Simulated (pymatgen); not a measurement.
# SrBi₃ seen with X-rays and with neutrons

SrBi₃, cubic, space group Pm3̄m (No. 221), with a = 5.052 Å (computed by DFT). The two patterns below are simulations from the same structure, for Cu Kα radiation (1.5418 Å) and neutrons of 1.5402 Å (without magnetic scattering). The axis d doesn’t depend on the wavelength, so lines of the same planes stand at the same place.

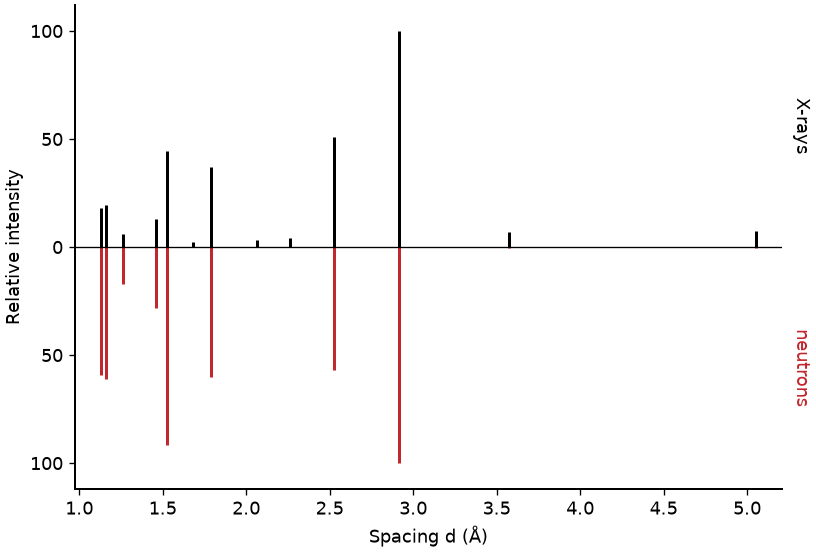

(111), at d = 2.917 Å, is the strongest line with both in the range shown. (311) goes from 44 % with X-rays to 92 % with neutrons. X-rays scatter from electrons, so Bi with 83 of them outweighs Sr with 38, and the atoms' scattering falls off towards small d. Neutrons scatter from nuclei, without such a fall-off, and with scattering lengths that have nothing to do with the number of electrons: 8.5 fm for Bi and 7.0 fm for Sr. Both patterns are scaled to their strongest line in the range shown, and some weak lines are left out.

Measured cost of the runs behind these results (pymatgen, SrBi3), all on 1 thread of Arm Neoverse V2, shared host:

| run | wall time |
| --- | --- |
| X-ray powder pattern | 1.5 s |
| neutron powder pattern | 1.3 s |
